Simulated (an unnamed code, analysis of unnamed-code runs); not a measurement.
# The self-interstitial F_i (4-fold void) in KPF6 (R-3) at charge 0

How does the lattice of KPF6 (R-3) respond to F_i (4-fold void) at charge 0, and which states lie at the filling edge? The model is a cell of 64 host atoms with 1 F put in.

Calculated with the unnamed code; plane-wave PAW DFT, PBEsol; relaxation and single points of a defect supercell.

## (1) Set-up

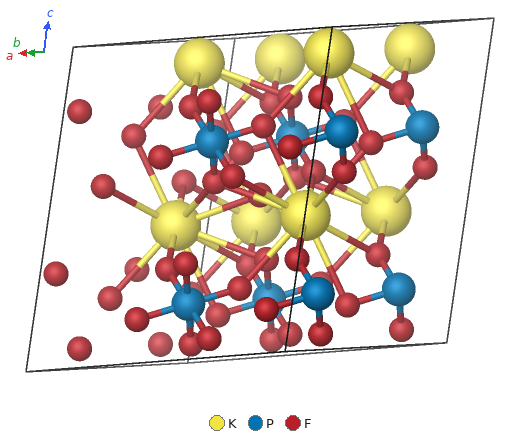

The starting structure, seen from a free direction (potassium yellow, phosphorus blue, fluorine red). Bonds to atoms that aren't drawn are left out.

The cell holds 65 atoms: 8 K, 8 P and 49 F. Cell: a = 9.659 Å, b = 9.659 Å, c = 9.659 Å, α = 98.2°, β = 98.2°, γ = 98.2°. It derives from KPF6 (space group R-3). Nearest the centre at fractional (0.475, 0.191, 0.326): F65 at 0.00 Å, F7 at 1.86 Å, F37 at 1.87 Å, F8 at 1.96 Å, F36 at 1.98 Å, K1 at 2.37 Å, P42 at 2.68 Å, F14 at 2.83 Å.

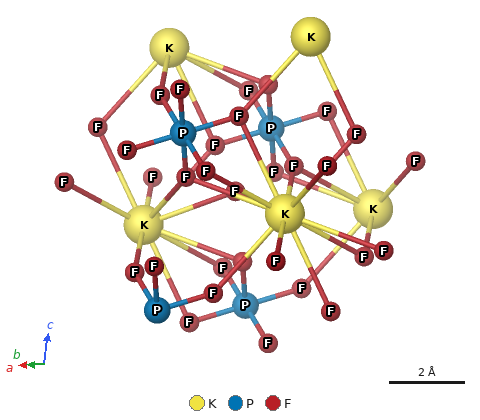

The atoms within 5 Å of the centre.

Coordinates:

```xyz
65
Lattice="7.2998 4.2145 4.7159 -7.2998 4.2145 4.7159 0.0000 -8.4291 4.7159" Properties=species:S:1:pos:R:3 pbc="T T T"
K     0.0000    0.0000    3.5369
P     0.0000    0.0000    0.0000
F    -2.4672    1.5152    3.3035
F    -0.0786   -2.8943    3.3035
F    -2.5458   -1.3791    3.7703
F     0.0786    2.8943    3.7703
F     2.4672   -1.5152    3.7703
F     2.5458    1.3791    3.3035
K     0.0000   -4.2145    5.8948
P     0.0000   -4.2145    2.3579
F    -2.4672   -2.6993    5.6615
F    -0.0786   -7.1088    5.6615
F    -2.5458   -5.5936    6.1282
F     0.0786   -1.3202    6.1282
F     2.4672   -5.7298    6.1282
F     2.5458   -2.8355    5.6615
K    -3.6499    2.1073    5.8948
P    -3.6499    2.1073    2.3579
F    -6.1171    3.6225    5.6615
F    -3.7285   -0.7870    5.6615
F    -6.1957    0.7282    6.1282
F    -3.5713    5.0016    6.1282
F    -1.1827    0.5921    6.1282
F    -1.1041    3.4864    5.6615
K    -3.6499   -2.1073    8.2528
P    -3.6499   -2.1073    4.7159
F    -6.1171   -0.5921    8.0194
F    -3.7285   -5.0016    8.0194
F    -6.1957   -3.4864    8.4861
F    -3.5713    0.7870    8.4861
F    -1.1827   -3.6225    8.4861
F    -1.1041   -0.7282    8.0194
K     3.6499    2.1073    5.8948
P     3.6499    2.1073    2.3579
F     1.1827    3.6225    5.6615
F     3.5713   -0.7870    5.6615
F     1.1041    0.7282    6.1282
F     3.7285    5.0016    6.1282
F     6.1171    0.5921    6.1282
F     6.1957    3.4864    5.6615
K     3.6499   -2.1073    8.2528
P     3.6499   -2.1073    4.7159
F     1.1827   -0.5921    8.0194
F     3.5713   -5.0016    8.0194
F     1.1041   -3.4864    8.4861
F     3.7285    0.7870    8.4861
F     6.1171   -3.6225    8.4861
F     6.1957   -0.7282    8.0194
K     0.0000    4.2145    8.2528
P     0.0000    4.2145    4.7159
F    -2.4672    5.7298    8.0194
F    -0.0786    1.3202    8.0194
F    -2.5458    2.8355    8.4861
F     0.0786    7.1088    8.4861
F     2.4672    2.6993    8.4861
F     2.5458    5.5936    8.0194
K     0.0000    0.0000   10.6107
P     0.0000    0.0000    7.0738
F    -2.4672    1.5152   10.3773
F    -0.0786   -2.8943   10.3773
F    -2.5458   -1.3791   10.8440
F     0.0786    2.8943   10.8440
F     2.4672   -1.5152   10.8440
F     2.5458    1.3791   10.3773
F     2.0749    0.0642    4.6806
```

The host's dielectric constants go in as inputs: (1.89, 1.89, 1.92) for the electrons alone, (7.50, 7.50, 5.15) with the ions, from a response run on this crystal (DFPT, PBEsol) at that run's own cell.

The cell's shortest repeat is 9.7 Å.

The run is spin-polarised, with the moment locked to 1 μB.

## (2) Geometry, PBEsol

Each atom starts 0.05 Å or so off its site in a random direction. Forces are taken at the zone centre alone. The electron count is odd, so at least one spin is unpaired; this run locks the moment at 1 μB.

q0_M1.relax_smeared/input.yaml reads:

```yaml
crystal:
  lattice:
    - [3.64990404, 2.10727308, 2.35793109]
    - [-3.64990404, 2.10727308, 2.35793109]
    - [0.0, -4.21454616, 2.35793109]
  atoms:
    - { symbol: K, position: [0.5, 0.5, 0.5] }
    - { symbol: P, position: [0.0, 0.0, 0.0] }
    - { symbol: F, position: [0.24886414, 0.92483747, 0.22733044] }
    - { symbol: F, position: [0.22733044, 0.24886414, 0.92483747] }
    - { symbol: F, position: [0.07516253, 0.77266956, 0.75113586] }
    - { symbol: F, position: [0.77266956, 0.75113586, 0.07516253] }
    - { symbol: F, position: [0.75113586, 0.07516253, 0.77266956] }
    - { symbol: F, position: [0.92483747, 0.22733044, 0.24886414] }
  supercell: [2, 2, 2]
  defects:
    - { interstitial: { symbol: F, position: [0.475497, 0.191254, 0.325764] } }
basis:
  ecutwfc: 420
  xc_grid: 2
hamiltonian:
  xc: pbesol
  pseudopotentials: { kind: paw, paw: { folder: soft_1 }, xc_functional: pbe }
kpoints:
  mp_grid: { grid: [1, 1, 1] }
magnetization:
  spin_polarized: true
  initial_magnetization: 1
  spin_locking: { lock_magnetization: hard }
scf:
  occupations: { method: fermi_dirac, width: 0.01 }
  max_iter: 100
output:
  forces: true
  charged_corrections: { epsilon: [1.89, 1.89, 1.92], static_epsilon: [7.5, 7.5, 5.15] }
relax:
  f_tol: 0.01
  max_steps: 80
  random_displacement: { amplitude: 0.05, seed: 4637 }
checkpoint:
  write: "../q0_M1.relax_smeared.run"
  compress: false
  write_wavefunctions: true
  write_every: 100000
```

Command:

```bash
> dft run input.yaml --threads 4 --pin off --max-ram 11304MiB --backend cpu --events-out ev --progress --plain --runs-dir out
```

Numbers of over 12 decimals in the logs are rounded to 6 here.

Output:

```text
[... repeated set-up lines and file paths are left out, and long positions are rounded to six places ...]
Engine: dft, aarch64-unknown-linux-gnu
Pseudopotentials: kind: paw
Pseudopotential: K, paw, valence charge 9, recommended cutoff 420 eV (normal), soft_1/K.paw
Pseudopotential: P, paw, valence charge 5, recommended cutoff 420 eV (normal), soft_1/P.paw
Pseudopotential: F, paw, valence charge 7, recommended cutoff 420 eV (normal), soft_1/F.paw
Functional definition: PBEsol
  exchange = pbesol_x
  correlation = pbesol_c
Crystal: 65 atoms, lattice volume = 870.512 Å³
Basis set: ecut = 420 eV, 16965 PW (Γ), exchange–correlation on 144×144×144 points (8 copies of the dense FFT grid, shifted against one another)
Bands: 293, of which v1, the nominal top of the filled ones, is band 228 counted from 1 (227 counted from 0)
Symmetry: 1 space group operations
k-points: 1
Non-local potential: K, projectors of the file, l = 0: 3, l = 1: 2, l = 2: 2
Non-local potential: P, projectors of the file, l = 0: 2, l = 1: 2, l = 2: 1
Non-local potential: F, projectors of the file, l = 0: 2, l = 1: 2, l = 2: 1
PAW form: soft (Blöchl's): semilocal exchange-correlation on the pseudo side does not see the compensation charge
PAW frozen core: K, regenerated for the run's functional, and the local potential with it (the file was generated under x = pbe(κ = 0.804, μ = 0.219515), c = pbe(β = 0.066725))
PAW frozen core: P, regenerated for the run's functional, and the local potential with it (the file was generated under x = pbe(κ = 0.804, μ = 0.219515), c = pbe(β = 0.066725))
PAW frozen core: F, regenerated for the run's functional, and the local potential with it (the file was generated under x = pbe(κ = 0.804, μ = 0.219515), c = pbe(β = 0.066725))
PAW one-centre angular grid: K, 110 points (default); XC on 64 Gauss nodes
PAW one-centre angular grid: P, 110 points (default); XC on 64 Gauss nodes
PAW one-centre angular grid: F, 110 points (default); XC on 64 Gauss nodes
Initial density: superposition of atomic densities (chi_scale 0.1, normalization cell, long waves kept (reshape's long-wave potential 0.17 eV rms))
Starting moments: Σ|m| = 1 μB on 65 of 65 sites
Initial wavefunctions: pseudopotential atomic-orbital guess
Functional: x = pbesol(κ = 0.804, μ = 0.123457), c = pbesol(β = 0.046)
SCF iter   1: F=—  HF=-57339.927921 eV  |F-HF|=—  |Δ(HF+E_count)|=         —  Δρ=4.11e-2 (↑3.60e-2 ↓4.11e-2)  dr2=6.36e1  dr2_m=1.26e0  M=1.000 μB ∫|m|=1.078 μB  β_m=0.30  ethr=3.10e-3  ⟨swp⟩=8.0  Hψ=3168  notcnv=0  defer=57
preconditioner: auto → Resta (q_TF=auto, 2.449 Å⁻¹)  ε∞=3.6  [insulator: Δε(μ)=0.528 eV  Ē_g=16.473 eV  σ=0.010 eV  W_gap=1.00  n_scr=212 (ndim 8)  ℏωp=26.4 eV  f_vac=0.075  D(μ)=0.00/eV (n_scr^D=0)  ε∞_Penn≈3.6]
spin=Collinear: Resta preconditioning applied to the charge; magnetization (m = ρ↑ − ρ↓) channel mixes plain (no charge-response kernel on spin).
SCF iter   2: F=—  HF=-57325.888317 eV  |F-HF|=—  |Δ(HF+E_count)|=    1.40e1  Δρ=2.82e-2 (↑2.55e-2 ↓2.82e-2)  dr2=3.21e1  dr2_m=6.85e-1  M=1.000 μB ∫|m|=1.070 μB  β_m=0.64  ethr=3.10e-3  ⟨swp⟩=3.0  Hψ=1144  notcnv=0  defer=122
SCF iter   3: F=—  HF=-57311.376142 eV  |F-HF|=—  |Δ(HF+E_count)|=    1.45e1  Δρ=7.76e-3 (↑5.75e-3 ↓7.76e-3)  dr2=1.83e0  dr2_m=3.44e-2  M=1.000 μB ∫|m|=1.092 μB  β_m=0.75  ethr=3.10e-3  ⟨swp⟩=4.5  Hψ=1413  notcnv=0  defer=114
SCF iter   4: F=—  HF=-57310.857537 eV  |F-HF|=—  |Δ(HF+E_count)|=   5.19e-1  Δρ=6.00e-3 (↑4.24e-3 ↓6.00e-3)  dr2=6.21e-1  dr2_m=2.05e-2  M=1.000 μB ∫|m|=1.089 μB  β_m=0.71  ethr=4.02e-4  ⟨swp⟩=4.0  Hψ=1060  notcnv=0  defer=114
SCF iter   5: F=—  HF=-57310.718627 eV  |F-HF|=—  |Δ(HF+E_count)|=   1.39e-1  Δρ=1.87e-3 (↑1.40e-3 ↓1.87e-3)  dr2=5.42e-2  dr2_m=1.85e-3  M=1.000 μB ∫|m|=1.083 μB  β_m=0.70  ethr=1.37e-4  ⟨swp⟩=3.5  Hψ=1095  notcnv=0  defer=114
SCF iter   6: F=—  HF=-57310.721338 eV  |F-HF|=—  |Δ(HF+E_count)|=   2.71e-3  Δρ=7.51e-4 (↑6.60e-4 ↓7.51e-4)  dr2=1.04e-2  dr2_m=1.98e-4  M=1.000 μB ∫|m|=1.081 μB  β_m=0.71  ethr=1.19e-5  ⟨swp⟩=4.0  Hψ=1081  notcnv=0  defer=114
SCF iter   7: F=—  HF=-57310.724905 eV  |F-HF|=—  |Δ(HF+E_count)|=   3.57e-3  Δρ=2.61e-4 (↑1.91e-4 ↓2.61e-4)  dr2=1.15e-3  dr2_m=7.79e-5  M=1.000 μB ∫|m|=1.080 μB  β_m=0.83  ethr=2.29e-6  ⟨swp⟩=2.0  Hψ=926  notcnv=0  defer=114
SCF iter   8: F=—  HF=-57310.727931 eV  |F-HF|=—  |Δ(HF+E_count)|=   3.03e-3  Δρ=1.41e-4 (↑1.15e-4 ↓1.41e-4)  dr2=3.47e-4  dr2_m=7.17e-6  M=1.000 μB ∫|m|=1.080 μB  β_m=0.71  ethr=2.52e-7  ⟨swp⟩=3.0  Hψ=1037  notcnv=0  defer=114
SCF iter   9: F=—  HF=-57310.727945 eV  |F-HF|=—  |Δ(HF+E_count)|=   1.42e-5  Δρ=4.64e-5 (↑2.41e-5 ↓4.64e-5)  dr2=2.14e-5  dr2_m=3.43e-6  M=1.000 μB ∫|m|=1.080 μB  β_m=0.81  ethr=7.63e-8  ⟨swp⟩=2.5  Hψ=913  notcnv=0  defer=114
SCF iter  10: F=—  HF=-57310.727961 eV  |F-HF|=—  |Δ(HF+E_count)|=   1.58e-5  Δρ=1.98e-5 (↑1.56e-5 ↓1.98e-5)  dr2=6.41e-6  dr2_m=1.65e-7  M=1.000 μB ∫|m|=1.080 μB  β_m=0.69  ethr=4.70e-9  ⟨swp⟩=2.5  Hψ=979  notcnv=0  defer=114
SCF iter  11: F=-57310.727960 eV  HF=-57310.727960 eV  |F-HF|=1.06e-7  |Δ(HF+E_count)|=   6.55e-7  Δρ=3.16e-6 (↑3.11e-6 ↓3.16e-6)  dr2=3.87e-7  dr2_m=1.13e-8  M=1.000 μB ∫|m|=1.080 μB  ethr=5.49e-10  ⟨swp⟩=5.0  Hψ=1884  notcnv=0
SCF 1 converged in 11 iterations: F = -57310.727960 eV  dr2 = 3.87e-7
  greatest PAW one-centre occupation: 0.987 electrons in one spin orbital (limit 2), on the K atom at site 0 (counted from 0), in its partial waves of l = 0
relax step   1: F+E_penalty+E_count = -57310.72796035 eV  Δ(F+E_penalty+E_count) = +0.000e0 eV  max|allowed force component| = 3.583e0 eV/Å  Δτ_max = 0.0000 Å  (11 SCF iters, dr2 threshold 2.50e-6 eV, accepted)
[... the SCF cycles and remarks between the steps are left out from here to the last step ...]
relax step   2: F+E_penalty+E_count = -57312.80661048 eV  Δ(F+E_penalty+E_count) = -2.079e0 eV  max|allowed force component| = 2.582e0 eV/Å  Δτ_max = 0.1947 Å  (7 SCF iters, dr2 threshold 1.00e-4 eV, accepted)
relax step   3: F+E_penalty+E_count = -57313.70935171 eV  Δ(F+E_penalty+E_count) = -9.027e-1 eV  max|allowed force component| = 1.298e0 eV/Å  Δτ_max = 0.1948 Å  (8 SCF iters, dr2 threshold 1.00e-4 eV, accepted)
relax step   4: F+E_penalty+E_count = -57313.87997494 eV  Δ(F+E_penalty+E_count) = -1.706e-1 eV  max|allowed force component| = 4.561e-1 eV/Å  Δτ_max = 0.2000 Å  (7 SCF iters, dr2 threshold 1.00e-4 eV, accepted)
relax step   5: F+E_penalty+E_count = -57313.93120929 eV  Δ(F+E_penalty+E_count) = -5.123e-2 eV  max|allowed force component| = 1.891e-1 eV/Å  Δτ_max = 0.1174 Å  (7 SCF iters, dr2 threshold 2.57e-5 eV, accepted)
[...]
relax step  23: F+E_penalty+E_count = -57314.00656666 eV  Δ(F+E_penalty+E_count) = +3.684e-2 eV  max|allowed force component| = 4.330e-1 eV/Å  Δτ_max = 0.1988 Å  (8 SCF iters, dr2 threshold 1.00e-4 eV, rejected (line search))
relax step  24: F+E_penalty+E_count = -57314.08696168 eV  Δ(F+E_penalty+E_count) = -4.356e-2 eV  max|allowed force component| = 2.002e-1 eV/Å  Δτ_max = 0.0972 Å  (10 SCF iters, accepted)
relax step  25: F+E_penalty+E_count = -57314.09986004 eV  Δ(F+E_penalty+E_count) = -1.290e-2 eV  max|allowed force component| = 3.908e-2 eV/Å  Δτ_max = 0.1000 Å  (7 SCF iters, dr2 threshold 8.20e-6 eV, accepted)
relax step  26: F+E_penalty+E_count = -57314.10415523 eV  Δ(F+E_penalty+E_count) = -4.295e-3 eV  max|allowed force component| = 6.284e-2 eV/Å  Δτ_max = 0.0956 Å  (9 SCF iters, accepted)
relax step  27: F+E_penalty+E_count = -57314.10615287 eV  Δ(F+E_penalty+E_count) = -1.998e-3 eV  max|allowed force component| = 9.158e-2 eV/Å  Δτ_max = 0.0372 Å  (8 SCF iters, dr2 threshold 2.47e-7 eV, accepted)
relax step  28: F+E_penalty+E_count = -57314.10759640 eV  Δ(F+E_penalty+E_count) = -1.444e-3 eV  max|allowed force component| = 5.466e-2 eV/Å  Δτ_max = 0.0362 Å  (6 SCF iters, dr2 threshold 8.39e-6 eV, accepted)
relax step  29: F+E_penalty+E_count = -57314.10856561 eV  Δ(F+E_penalty+E_count) = -9.692e-4 eV  max|allowed force component| = 2.548e-2 eV/Å  Δτ_max = 0.0463 Å  (7 SCF iters, dr2 threshold 1.06e-6 eV, accepted)
relax step  30: F+E_penalty+E_count = -57314.10908374 eV  Δ(F+E_penalty+E_count) = -5.181e-4 eV  max|allowed force component| = 3.893e-2 eV/Å  Δτ_max = 0.0351 Å  (7 SCF iters, dr2 threshold 1.41e-7 eV, accepted)
relax step  31: F+E_penalty+E_count = -57314.10945618 eV  Δ(F+E_penalty+E_count) = -3.724e-4 eV  max|allowed force component| = 4.260e-2 eV/Å  Δτ_max = 0.0320 Å  (7 SCF iters, dr2 threshold 3.29e-7 eV, accepted)
relax step  32: F+E_penalty+E_count = -57314.10982109 eV  Δ(F+E_penalty+E_count) = -3.649e-4 eV  max|allowed force component| = 3.658e-2 eV/Å  Δτ_max = 0.0175 Å  (6 SCF iters, dr2 threshold 1.81e-6 eV, accepted)
relax step  33: F+E_penalty+E_count = -57314.11009333 eV  Δ(F+E_penalty+E_count) = -2.722e-4 eV  max|allowed force component| = 2.875e-2 eV/Å  Δτ_max = 0.0126 Å  (6 SCF iters, dr2 threshold 9.87e-7 eV, accepted)
relax step  34: F+E_penalty+E_count = -57314.11025542 eV  Δ(F+E_penalty+E_count) = -1.621e-4 eV  max|allowed force component| = 1.699e-2 eV/Å  Δτ_max = 0.0159 Å  (7 SCF iters, dr2 threshold 5.10e-7 eV, accepted)
relax step  35: F+E_penalty+E_count = -57314.11038047 eV  Δ(F+E_penalty+E_count) = -1.250e-4 eV  max|allowed force component| = 1.146e-2 eV/Å  Δτ_max = 0.0235 Å  (7 SCF iters, dr2 threshold 1.01e-7 eV, accepted)
relax step  36: F+E_penalty+E_count = -57314.11043691 eV  Δ(F+E_penalty+E_count) = -5.645e-5 eV  max|allowed force component| = 1.128e-2 eV/Å  Δτ_max = 0.0144 Å  (7 SCF iters, accepted)
relax step  37: F+E_penalty+E_count = -57314.11047630 eV  Δ(F+E_penalty+E_count) = -3.939e-5 eV  max|allowed force component| = 1.100e-2 eV/Å  Δτ_max = 0.0118 Å  (7 SCF iters, accepted)
relax step  38: F+E_penalty+E_count = -57314.11049808 eV  Δ(F+E_penalty+E_count) = -2.178e-5 eV  max|allowed force component| = 9.495e-3 eV/Å  Δτ_max = 0.0094 Å  (7 SCF iters, dr2 threshold 1.15e-7 eV, accepted)
iter 1 solved again at ethr=1.93e-12 eV; its pass at ethr=3.10e-3 eV (dr2=8.79e-9 eV) is discarded
SCF iter   1: F=—  HF=-57314.110498 eV  |F-HF|=—  |Δ(HF+E_count)|=         —  Δρ=7.58e-7 (↑4.68e-7 ↓7.58e-7)  dr2=8.73e-9  dr2_m=6.05e-10  M=1.000 μB ∫|m|=1.087 μB  β_m=0.30  ethr=1.93e-12  ⟨swp⟩=2.0  Hψ=2069  notcnv=0  defer=114
SCF iter   2: F=-57314.110498 eV  HF=-57314.110498 eV  |F-HF|=2.91e-9  |Δ(HF+E_count)|=   1.10e-9  Δρ=3.61e-7 (↑2.99e-7 ↓3.61e-7)  dr2=3.19e-9  dr2_m=1.62e-10  M=1.000 μB ∫|m|=1.087 μB  ethr=1.92e-12  ⟨swp⟩=2.5  Hψ=1034  notcnv=0
SCF 39 converged in 2 iterations: F = -57314.110498 eV  dr2 = 3.19e-9
relax step  39: F+E_penalty+E_count = -57314.11049808 eV  Δ(F+E_penalty+E_count) = -2.867e-9 eV  max|allowed force component| = 9.497e-3 eV/Å  Δτ_max = 0.0000 Å  (2 SCF iters, accepted)
NSCF: frozen V_eff on 1 k-points
the band table was solved once a step of the walk had ended and its energy, with any forces and stress, was formed, with the checks that follow a solve (2389 applications of the Hamiltonian). They found nothing against the state; [...]
SCF converged after 2 iterations
Magnetization: 1.0000 μB (228.0000 up, 227.0000 down)
Absolute magnetization: 1.0886 μB (∫|ρ↑−ρ↓|, with the PAW one-centre terms)
Spin contamination: 0.0017 ħ² per cell (⟨S²⟩ above its minimum at these occupations)
Per-site moments (μB) at R_I (Å): [(-0.000641157, 1.053608), (-3.239084988886943e-6, 0.668465), (-9.734314571463247e-8, 0.670958), [... 62 left out ...]
Free energy (F): -57314.110498 eV
Harris-Foulkes:  -57314.110498 eV  (|F-HF|=2.91e-9)
Internal energy: -57314.110498 eV  (E = F + TS)
E sigma→0 (E₀):  -57314.110498 eV
Fermi energy:    1.438415 (↑ 4.223728, ↓ 1.438415) eV
--- Per-component energies (eV) ---
  E_band       = -3493.804235
  E_kinetic    = 12379.490512
  E_local      = -38611.246103  (includes V_loc(G=0)·N_el)
  E_nonlocal   = 4610.456804
  E_hartree    = 14307.075370
  E_xc         = -5386.373498
  E_vxc        = -6628.138754  (∫ρ·V_xc dr)
  E_paw        = -20145.402456  (= ΣΔE_a)
  E_vpaw       = -3858.551456  (= ΣTr[D̂ρ^β])
  E_aug_tail   = 0.034367  (compensation charges beyond the density's cutoff)
  E_ewald      = -24471.457035
  E_core_change = 3.311542  (= ΣΔE_core)
  E_smearing   = -0.000000  (= −TS)
  E_closure    = 0.000000  (closes the sum)
  Σ components = -57314.110498   (vs F -57314.110498, Δ=0.00e0)
--- Forces (eV/Å), atoms counted from 1 ---
  atom   1  K     -0.00076966     0.00014720    -0.00068747
  atom   2  P      0.00351952     0.00642844    -0.00597472
  [... 4 atoms left out ...]
  atom   7  F      0.00139150    -0.00143145    -0.00053509
  atom   8  F      0.00047996     0.00012719    -0.00173163
  [... 5 atoms left out ...]
  atom  14  F     -0.00046939     0.00015594    -0.00026611
  [... 1 atom left out ...]
  atom  16  F      0.00066562    -0.00168762     0.00063759
  [... 16 atoms left out ...]
  atom  33  K      0.00088542     0.00039947    -0.00021220
  [... 2 atoms left out ...]
  atom  36  F      0.00028856    -0.00139705     0.00008170
  atom  37  F     -0.00302320    -0.00347918     0.00090306
  [... 4 atoms left out ...]
  atom  42  P     -0.00051400     0.00420136     0.00289124
  [... 22 atoms left out ...]
  atom  65  F     -0.00014661     0.00061949    -0.00029085
  max |Σ_I F_I| component: 4.57e-6 eV/Å
--- Band table (eV) ---
  k-point 0 ↑: bands = ["-25.0009", "-24.9958", "-24.9897", "-24.9850", [... 285 left out ...] "13.4897", "13.5193", "13.5348", "13.5829"]
  k-point 0 ↓: bands = ["-25.0009", "-24.9958", "-24.9897", "-24.9850", [... 285 left out ...] "13.4908", "13.5209", "13.5366", "13.5847"]
--- Relaxed structure (39 steps of the walk, 36 accepted, 0 SCFs on fresh bases) ---
  F+E_penalty+E_count = -57314.11049808 eV   max|allowed force component| = 9.497e-3 eV/Å
  atoms:
    - { symbol: K, position: [0.237073, 0.255317, 0.256203] }
    - { symbol: P, position: [-0.003558, 0.002554, 0.004116] }
    [... 4 atoms left out ...]
    - { symbol: F, position: [0.378135, 0.033085, 0.388650] }
    - { symbol: F, position: [0.399431, 0.080980, 0.094288] }
    [... 5 atoms left out ...]
    - { symbol: F, position: [0.412520, 0.369701, 0.527621] }
    [... 1 atom left out ...]
    - { symbol: F, position: [0.460827, 0.112642, 0.626711] }
    [... 16 atoms left out ...]
    - { symbol: K, position: [0.762440, 0.243225, 0.244998] }
    [... 2 atoms left out ...]
    - { symbol: F, position: [0.616757, 0.120464, 0.469654] }
    - { symbol: F, position: [0.600181, 0.418048, 0.406587] }
    [... 4 atoms left out ...]
    - { symbol: P, position: [0.500717, -0.002536, 0.504813] }
    [... 22 atoms left out ...]
    - { symbol: F, position: [0.499792, 0.249584, 0.250503] }
```

Elapsed: 6.7 min, on 4 threads of Arm Neoverse V2, shared host; peak memory 1.7 GiB; 26 min of CPU time.

[end of part 1 of 2]

[Logs are printed without paths, hosts, clocks, repeated set-up lines and the standing remarks that a program may print on its own settings, such as how far it seeks lower states.]

[Hosts, paths, dates, database ids (printed as entryN), source tags and the programs' standing remarks are cut or masked in the printed files.]

[A defect's name tells the site on which it was built; relaxed atoms can leave that site.]

[For some hosts the program warned that the k-mesh of the response run may be too coarse for force constants and the static dielectric constant; such warnings are not shown here.]
